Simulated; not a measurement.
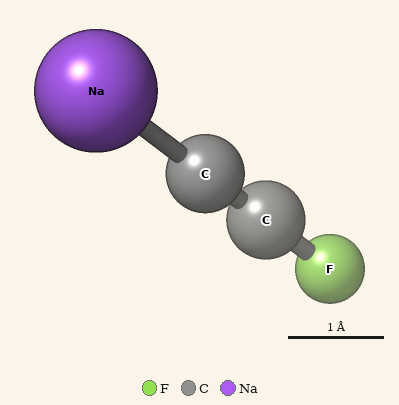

Fig. 1: The input geometry (ball-and-stick view, seen at an oblique angle). Sticks mark near contacts. Bond lengths as drawn: C–C 0.99 Å, C–F 1.05 Å and C–Na 1.78 Å.

**C2FNa: geometry relaxation**

The run: geometry relaxation of C2FNa. Method and program: RKS PBE-D4/def2-SVP.

## Input file
```yaml
crystal:
  periodic: [false, false, false]
  atoms:
    - {symbol: F, position_ang: [1.449926, -0.143969, 0.922321]}
    - {symbol: C, position_ang: [0.570853, -0.055542, 0.362931]}
    - {symbol: C, position_ang: [-0.260475, 0.028257, -0.166446]}
    - {symbol: Na, position_ang: [-1.760304, 0.171255, -1.118806]}
basis:
  gaussian: {orbitals: def2-SVP}
hamiltonian: {xc: pbe, dispersion: d4}
relax: {f_tol: 0.03, max_steps: 250}
```

Command:
```bash
dft run in.yaml --threads 2 --pin off --events-out ev --progress --plain --max-ram 4352MiB
```

## The program's output
```
Functional definition: PBE
  name "PBE"
  cite "Perdew, Burke & Ernzerhof, Phys. Rev. Lett. 77, 3865 (1996) doi:10.1103/PhysRevLett.77.3865"
  parent pbe
  parameter kappa = 0.804
  parameter beta = 0.06672455060314922
  exchange = pbe_x(kappa = kappa, mu = beta*pi^2/3)
  correlation = pbe_c(beta = beta)
639 factors; their error is unknown
mean field evaluation 1: about -9165.4235 eV, gradient 7.9e1 eV
mean field evaluation 2: about -9035.7484 eV, gradient 1.7e2 eV
mean field evaluation 4: about -9178.8530 eV, gradient 3.5e1 eV
mean field evaluation 8: about -9181.5909 eV, gradient 7.6e-2 eV
mean field -9181.53461395 eV, -337.4151735951 hartree, gradient 2.4e-5 eV, S^2 0.000000; 0 other end points of the search recorded, 0 dependent functions left out
the calculation of the forces begins
reference -9181.53465001 eV, -337.4151749203 hartree; 16, 16 occupied and 41, 41 virtual orbitals, 639 factors
relax step   1: F+E_penalty+E_count = -9181.59316458 eV  Δ(F+E_penalty+E_count) = +0.000e0 eV  max|allowed force component| = 3.565e1 eV/Å  Δτ_max = 0.0000 Å  (24 SCF iters, accepted)
these checks for a lower state are left out or cut short: starts, cluster_reference, orbital_swaps, neighbouring_geometries, increment
639 factors; their error is unknown
mean field evaluation 16: about -9187.3538 eV, gradient 4.8e1 eV
mean field -9188.72885093 eV, -337.6795569275 hartree, gradient 6.5e-6 eV, S^2 0.000000; 0 other end points of the search recorded, 0 dependent functions left out
the calculation of the forces begins
reference -9188.72888482 eV, -337.6795581729 hartree; 16, 16 occupied and 41, 41 virtual orbitals, 639 factors
relax step   2: F+E_penalty+E_count = -9188.78670185 eV  Δ(F+E_penalty+E_count) = -7.194e0 eV  max|allowed force component| = 7.934e0 eV/Å  Δτ_max = 0.1970 Å  (34 SCF iters, accepted)
these checks for a lower state are left out or cut short: starts, cluster_reference, orbital_swaps, neighbouring_geometries, increment
639 factors; their error is unknown
mean field -9189.97967930 eV, -337.7255240223 hartree, gradient 1.6e-5 eV, S^2 0.000000; 0 other end points of the search recorded, 0 dependent functions left out
the calculation of the forces begins
reference -9189.97971382 eV, -337.7255252911 hartree; 16, 16 occupied and 41, 41 virtual orbitals, 639 factors
relax step   3: F+E_penalty+E_count = -9190.03670804 eV  Δ(F+E_penalty+E_count) = -1.250e0 eV  max|allowed force component| = 2.870e0 eV/Å  Δτ_max = 0.1396 Å  (29 SCF iters, accepted)
these checks for a lower state are left out or cut short: starts, cluster_reference, orbital_swaps, neighbouring_geometries, increment
639 factors; their error is unknown
mean field evaluation 32: about -9190.5084 eV, gradient 7.5e-2 eV
mean field -9190.44770924 eV, -337.7427238053 hartree, gradient 4.5e-6 eV, S^2 0.000000; 0 other end points of the search recorded, 0 dependent functions left out
the calculation of the forces begins
reference -9190.44774460 eV, -337.7427251047 hartree; 16, 16 occupied and 41, 41 virtual orbitals, 639 factors
relax step   4: F+E_penalty+E_count = -9190.50399529 eV  Δ(F+E_penalty+E_count) = -4.673e-1 eV  max|allowed force component| = 8.555e-1 eV/Å  Δτ_max = 0.1592 Å  (30 SCF iters, accepted)
these checks for a lower state are left out or cut short: starts, cluster_reference, orbital_swaps, neighbouring_geometries, increment
639 factors; their error is unknown
mean field -9190.48652310 eV, -337.7441501884 hartree, gradient 1.2e-5 eV, S^2 0.000000; 0 other end points of the search recorded, 0 dependent functions left out
the calculation of the forces begins
reference -9190.48655904 eV, -337.7441515093 hartree; 16, 16 occupied and 41, 41 virtual orbitals, 639 factors
relax step   5: F+E_penalty+E_count = -9190.54226201 eV  Δ(F+E_penalty+E_count) = -3.827e-2 eV  max|allowed force component| = 3.802e-1 eV/Å  Δτ_max = 0.0951 Å  (27 SCF iters, accepted)
these checks for a lower state are left out or cut short: starts, cluster_reference, orbital_swaps, neighbouring_geometries, increment
639 factors; their error is unknown
mean field -9190.49148100 eV, -337.7443323878 hartree, gradient 9.7e-6 eV, S^2 0.000000; 0 other end points of the search recorded, 0 dependent functions left out
the calculation of the forces begins
reference -9190.49151685 eV, -337.7443337052 hartree; 16, 16 occupied and 41, 41 virtual orbitals, 639 factors
relax step   6: F+E_penalty+E_count = -9190.54732286 eV  Δ(F+E_penalty+E_count) = -5.061e-3 eV  max|allowed force component| = 8.664e-2 eV/Å  Δτ_max = 0.0207 Å  (28 SCF iters, accepted)
these checks for a lower state are left out or cut short: starts, cluster_reference, orbital_swaps, neighbouring_geometries, increment
639 factors; their error is unknown
mean field -9190.49160850 eV, -337.7443370736 hartree, gradient 9.5e-6 eV, S^2 0.000000; 0 other end points of the search recorded, 0 dependent functions left out
the calculation of the forces begins
reference -9190.49164438 eV, -337.7443383919 hartree; 16, 16 occupied and 41, 41 virtual orbitals, 639 factors
relax step   7: F+E_penalty+E_count = -9190.54743266 eV  Δ(F+E_penalty+E_count) = -1.098e-4 eV  max|allowed force component| = 2.941e-3 eV/Å  Δτ_max = 0.0022 Å  (29 SCF iters, accepted)
639 factors; their error is unknown
mean field evaluation 64: about -9189.7803 eV, gradient 1.5e1 eV
```

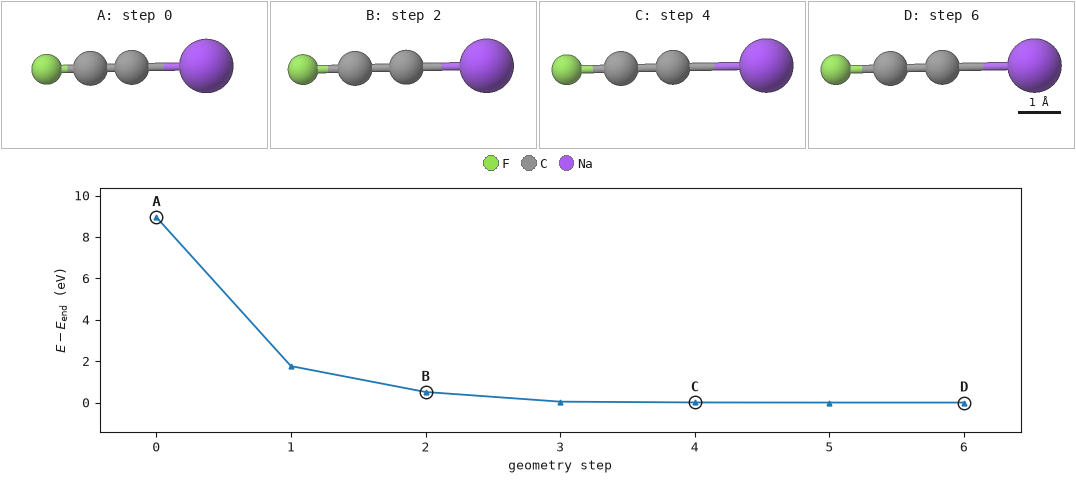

Fig. 2: Frames of the relaxation (ball-and-stick view, seen at a tilt) above the curves, on which the letters mark them (the first geometry is step 0 here and step 1 in the log).

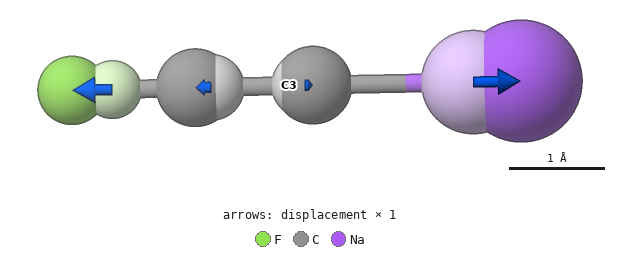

Fig. 3: Start (faint) and end (solid) with the displacements as blue arrows, at true length (ball-and-stick view, seen at a tilt). The two geometries are laid on each other by the best rigid fit. Over 6 geometry steps the energy falls by 8.954 eV. The largest force component goes from 36 to 0.0029 eV/Å. Na4 moves most after the best rigid fit: 0.51 Å. By element the largest moves are Na 0.51 Å, F 0.43 Å, C 0.17 Å. Among the contacts that change: C3–Na4 1.782 → 2.203 Å, F1–C2 1.046 → 1.304 Å, C2–C3 0.989 → 1.245 Å. (Atoms are counted from 1 in the order of the input.)

```
mean field -9190.49160850 eV, -337.7443370736 hartree, gradient 9.4e-6 eV, S^2 0.000000; 1 other end points of the search recorded, 0 dependent functions left out
the calculation of the forces begins
reference -9190.49164438 eV, -337.7443383919 hartree; 16, 16 occupied and 41, 41 virtual orbitals, 639 factors
Total energy: -9190.54746853 eV, -337.7463898917 hartree
Atom 0 at     1.808914    -0.178649     1.150450 Å, force    -0.002941     0.000497    -0.001780 eV/Å
Atom 1 at     0.712666    -0.069737     0.453115 Å, force    -0.000556     0.000387    -0.000749 eV/Å
Atom 2 at    -0.334246     0.034727    -0.213107 Å, force     0.002524    -0.001213     0.002027 eV/Å
Atom 3 at    -2.187334     0.213661    -1.390459 Å, force     0.000974     0.000329     0.000501 eV/Å
Dipole moment:    -1.342579     0.129509    -0.852978 e Å
```

## Trajectory as extended XYZ (Å, eV, eV/Å), 7 frames, from step=1 to step=7
```
4
Properties=species:S:1:pos:R:3:forces:R:3 step=1 energy=-9181.59317
F     1.4499   -0.1440    0.9223   25.9770  -2.6138  16.5324
C     0.5709   -0.0555    0.3629   15.2626  -1.5407   9.7257
C    -0.2605    0.0283   -0.1664  -35.6543   3.6211 -22.7111
Na   -1.7603    0.1713   -1.1188   -5.5854   0.5334  -3.5469
4
Properties=species:S:1:pos:R:3:forces:R:3 step=2 energy=-9188.78670
F     1.6155   -0.1606    1.0277    7.9338  -0.7992   5.0497
C     0.6289   -0.0612    0.3999   -2.9961   0.3017  -1.9064
C    -0.3727    0.0398   -0.2380    0.6878  -0.0366   0.4280
Na   -1.8718    0.1820   -1.1896   -5.6254   0.5340  -3.5713
4
Properties=species:S:1:pos:R:3:forces:R:3 step=3 energy=-9190.03671
F     1.7034   -0.1695    1.0837    2.8703  -0.2889   1.8272
C     0.6585   -0.0640    0.4187   -1.2596   0.1267  -0.8021
C    -0.3727    0.0402   -0.2381    1.2223  -0.1069   0.7735
Na   -1.9893    0.1933   -1.2643   -2.8330   0.2691  -1.7986
4
Properties=species:S:1:pos:R:3:forces:R:3 step=4 energy=-9190.50399
F     1.7799   -0.1771    1.1323    0.5776  -0.0572   0.3677
C     0.6963   -0.0677    0.4426   -0.7425   0.0742  -0.4731
C    -0.3529    0.0385   -0.2256    0.8555  -0.0834   0.5441
Na   -2.1232    0.2062   -1.3493   -0.6907   0.0664  -0.4387
4
Properties=species:S:1:pos:R:3:forces:R:3 step=5 energy=-9190.54226
F     1.8084   -0.1790    1.1502    0.3596  -0.0354   0.2288
C     0.7194   -0.0702    0.4574   -0.1452   0.0144  -0.0927
C    -0.3248    0.0344   -0.2073   -0.3802   0.0363  -0.2413
Na   -2.2030    0.2148   -1.4003    0.1658  -0.0153   0.1052
4
Properties=species:S:1:pos:R:3:forces:R:3 step=6 energy=-9190.54732
F     1.8071   -0.1789    1.1494    0.0801  -0.0074   0.0510
C     0.7127   -0.0696    0.4531   -0.0866   0.0086  -0.0555
C    -0.3342    0.0354   -0.2133    0.0176  -0.0028   0.0117
Na   -2.1856    0.2131   -1.3892   -0.0111   0.0017  -0.0072
4
Properties=species:S:1:pos:R:3:forces:R:3 step=7 energy=-9190.54743
F     1.8089   -0.1786    1.1504   -0.0029   0.0005  -0.0018
C     0.7127   -0.0697    0.4531   -0.0006   0.0004  -0.0007
C    -0.3342    0.0347   -0.2131    0.0025  -0.0012   0.0020
Na   -2.1873    0.2137   -1.3905    0.0010   0.0003   0.0005
```

## Key numbers

| quantity | value |
| --- | --- |
| outcome | converged |
| total energy | −9190.5475 eV |
| mean-field energy | −9190.4916 eV |
| dispersion energy | −0.0558 eV |
| SCF solution under orbital rotations | stable |
| largest force (length of the vector) at the end | 0.003 eV/Å |
| dipole moment | 7.67 D |
| hardware | 2 threads of Arm Neoverse V1, 23 GiB of memory available, shared host |
| wall time | 6 s (CPU time 11 s) |
| peak memory | 0.11 GiB |
